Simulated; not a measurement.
# Geometry relaxation, with input and output: Ga2N3 (part 1 of 3)

System: Ga2N3 (slab, 5 atoms in the cell).
Method: DFT PBE, scalar-relativistic, plane waves, PAW, PAW set soft_1, spin-polarised.

The structure derives from a Materials Project entry. The input holds or restrains some coordinates. Forces given for the steps count only the free coordinates. Figures and captions count atoms from 1; the log counts them from 0 in places.

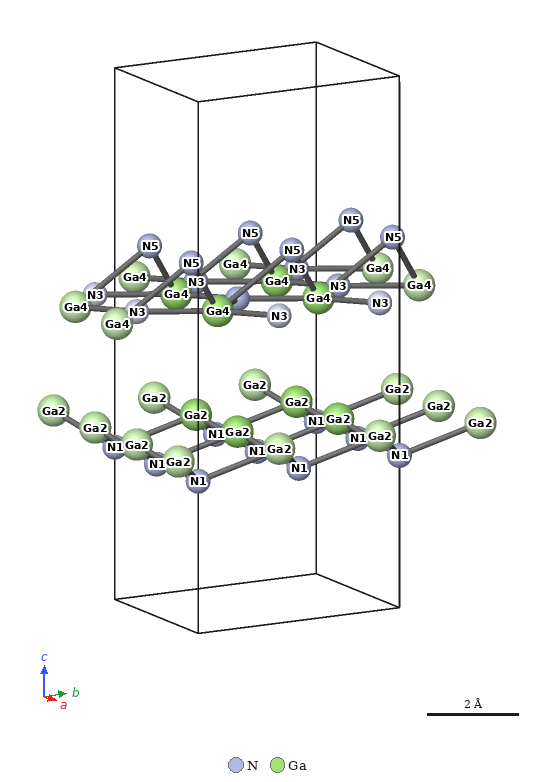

Figure 1. The structure as given in the input (ball-and-stick view of the 2 × 2 repeat of the cell, with the vacuum cut short, seen slightly off an axis; neighbours outside the cell are drawn fainter; atoms are numbered from 1 in the order of the input). An atom can appear more than once, as a periodic image.

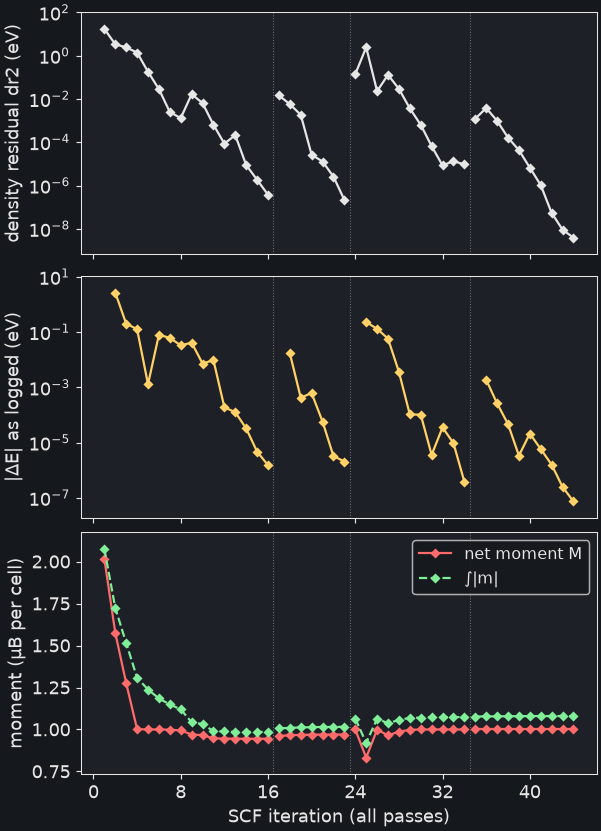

Figure 2. Convergence of the self-consistent field: density residual dr2, size of the energy change and magnetic moment against the SCF iteration. The dotted lines part the SCF passes of the relaxation: geometry steps, rejected trials and re-solves on a re-selected basis. The passes take 16, 7, 11 and 10 iterations. The net moment goes from 2.0 to 1.0 μB per cell.

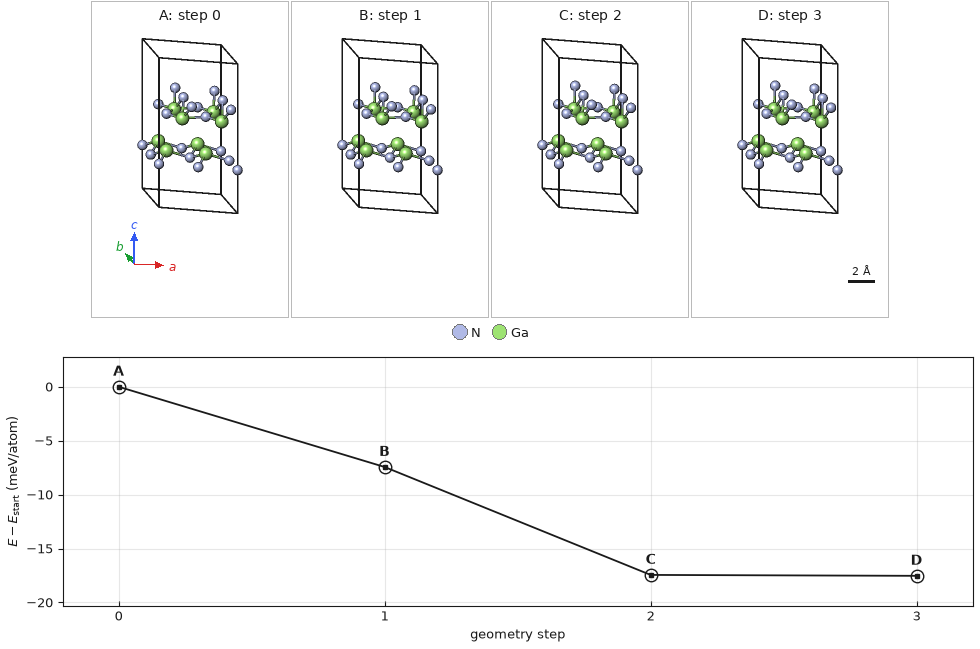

Figure 3. Frames of the restrained relaxation (ball-and-stick view of the 2 × 2 repeat of the cell, with the vacuum cut short, seen slightly off an axis) above the curves, on which the letters mark them (the first geometry is step 0 here and step 1 in the log).

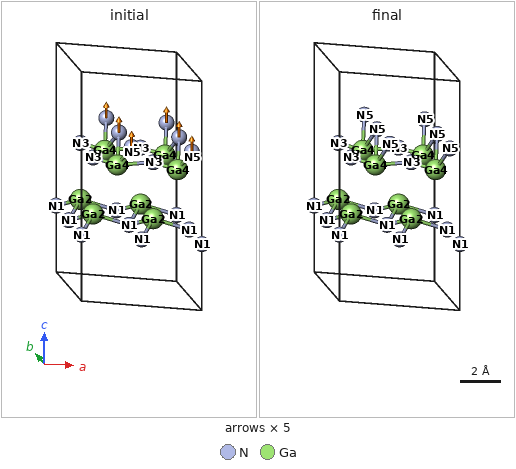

Figure 4. Before (left) and after (right) the restrained relaxation, at one scale (ball-and-stick view of the 2 × 2 repeat of the cell, with the vacuum cut short, seen slightly off an axis). The orange arrows give the displacements, magnified 5 times. After 3 geometry steps the energy has fallen by 17.5 meV per atom. The largest force component goes from 1.1 to 0.0054 eV/Å. The largest move is that of N5, 0.17 Å. Ga stays in place. The cell stays as it was. Distances before and after: Ga4–N5 1.873 → 1.989 Å. Among the angles that change: N5–Ga4–N5 100.8° → 94.3°, Ga4–N5–Ga4 100.8° → 94.3°, N3–Ga4–N5 136.5° → 132.9°. (Atoms are counted from 1 in the order of the input.)

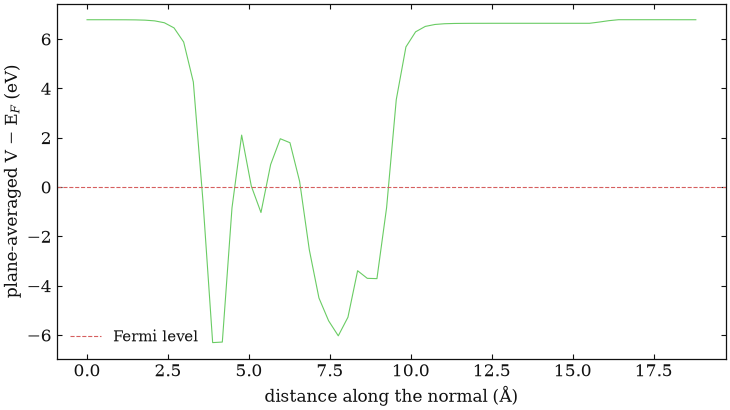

Figure 5. Plane average of the electrostatic potential energy of an electron across the cell, from the Fermi level. The vacuum level lies 6.64 eV above the Fermi level on the upper side and 6.78 eV on the lower.

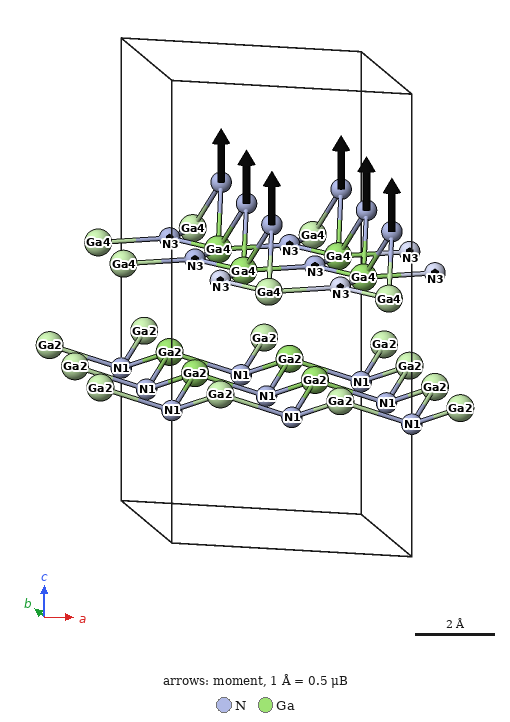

Figure 6. Magnetic moments of the sites as black arrows (ball-and-stick view of the 2 × 2 repeat of the cell, with the vacuum cut short, seen slightly off an axis; neighbours outside the cell are drawn fainter; atoms are numbered from 1 in the order of the input); small moments hardly show. The run is collinear, so the axis drawn is arbitrary. Site moments: N5 (0.70 μB); N3 (0.06 μB). They are counted near the atoms and needn't add up to the moment of the cell.

These pictures come from the run below.

Input file
```yaml
crystal:
  lattice:
    - [3.2165072889, 0.0, 0.0]
    - [-1.6082536444, 2.7855770236, 0.0]
    - [0.0, 0.0, 19.1000974262]
  atoms:
    - { symbol: "N", position: [0.0, 0.0, 0.2094230155] }
    - { symbol: Ga, position: [0.3333333333, 0.6666666667, 0.2437980654] }
    - { symbol: "N", position: [0.3333333333, 0.6666666667, 0.3979088303] }
    - { symbol: Ga, position: [0.6666666667, 0.3333333333, 0.3952208477] }
    - { symbol: "N", position: [0.8333333333, 1.0, 0.4592565422], spin: 3.0 }
basis:
  ecutwfc: 420
kpoints:
  mp_grid: { grid: [9, 9, 1] }
hamiltonian:
  xc: pbe
  pseudopotentials: { kind: paw, paw: { folder: soft_1 } }
scf:
  occupations: { method: gaussian, width: 0.05 }
output:
  forces: true
  eigenvalues: true
  populations: true
magnetization:
  spin_polarized: true
relax:
  adjacent_minimum: "off"
  f_tol: 0.025
  max_steps: 16
  constraints: [{ sites: [0, 1, 2, 3] }, { sites: [4], fix: xy }]
efield:
  axis: 3
  dipole_correction: true
  ramp_width: 0.04
```

Launch command:
```bash
dft run input.yaml --threads 1 --pin off --max-ram 3072MiB --backend cpu --events-out ev --progress --plain --runs-dir out
```

Output
```
Engine: dft, aarch64-unknown-linux-gnu
Pseudopotentials: kind: paw
Pseudopotential: N, paw, valence charge 5, recommended cutoff 420 eV (normal), [file]
Pseudopotential: Ga, paw, valence charge 13, recommended cutoff 420 eV (normal), [file]
Functional definition: PBE
  parameter kappa = 0.804
  parameter beta = 0.06672455060314922
  exchange = pbe_x(kappa = kappa, mu = beta*pi^2/3)
  correlation = pbe_c(beta = beta)
Crystal: 5 atoms, lattice volume = 171.134 Å³
Basis set: ecut = 420 eV, 3423 PW (Γ), exchange–correlation on 48×48×256 points (8 copies of the dense FFT grid, shifted against one another)
Bands: 27, of which v1, the nominal top of the filled ones, is band 21 counted from 1 (20 counted from 0)
Symmetry: 1 space group operations
k-points: 41 of 81 (time reversal used)
Non-local potential: N, projectors of the file, l = 0: 2, l = 1: 2, l = 2: 1
Non-local potential: Ga, projectors of the file, l = 0: 2, l = 1: 2, l = 2: 3, l = 3: 1
PAW form: soft (Blöchl's): semilocal exchange-correlation on the pseudo side does not see the compensation charge
PAW one-centre angular grid: N, 110 points (default); XC on 64 Gauss nodes
PAW one-centre angular grid: Ga, 590 points (default); XC on 64 Gauss nodes
Initial density: superposition of atomic densities (neutral atoms: chi_scale 0, normalization atom)
Starting moments: Σ|m| = 3 μB on 1 of 5 sites
Initial wavefunctions: pseudopotential atomic-orbital guess
Functional: x = pbe(κ = 0.804, μ = 0.2195149727645171), c = pbe(β = 0.06672455060314922)
```

The PBE relaxation behind this (5 atoms in its input) took 5.8 min of wall time on one thread of Arm Neoverse N1, with a peak memory of 0.58 GiB. The host was shared, so the time is rough. The program was a development build.
